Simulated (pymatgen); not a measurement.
# Sr₂GaSbO₆ seen with X-rays and with neutrons

Sr₂GaSbO₆ (space group Fm3̄m, No. 225); a = 7.977 Å (computed by DFT). Both patterns were computed from this one structure by kinematic theory, for Cu Kα radiation (1.5418 Å) and neutrons of 2.41 Å (nuclear scattering alone). The axis Q = 4π sin θ/λ doesn’t depend on the wavelength, so lines of the same planes stand at the same place.

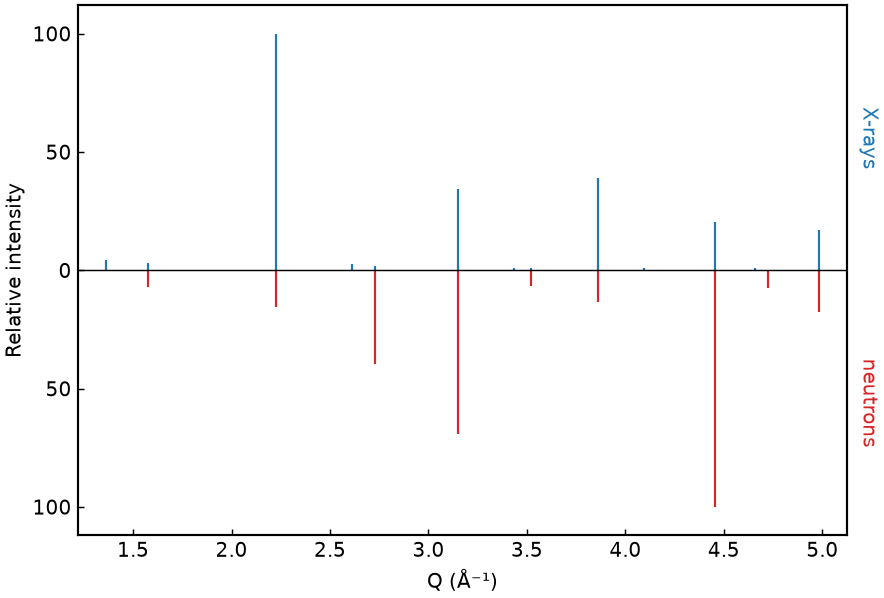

In the range that both cover, (220) (d = 2.821 Å) is the strongest line with X-rays and (440) (d = 1.410 Å) with neutrons. (440) goes from 20 % with X-rays to 100 % with neutrons. (220) goes from 100 % with X-rays to 16 % with neutrons. X-rays scatter from electrons, so Sb with 51 of them outweighs O with 8, and the atoms' scattering falls off towards high Q. Neutrons scatter from nuclei, without such a fall-off, and with scattering lengths that have nothing to do with the number of electrons: 5.6 fm for Sb, 7.0 fm for Sr, 7.3 fm for Ga and 5.8 fm for O. The X-ray pattern was computed with the atoms at rest, the neutron pattern with B factors of 0.4 to 0.5 Å². Both patterns are scaled to their strongest line in the range shown; lines under about 0.5 % are missing. Whether Sr₂GaSbO₆ takes this structure at room conditions isn't tested here.

Measured cost of the runs behind these results (pymatgen, Sr2GaSbO6), all on 1 thread of Arm Neoverse V1, shared host:

| run | wall time |
| --- | --- |
| X-ray powder pattern | 2 s |
| neutron powder pattern | 2 s |
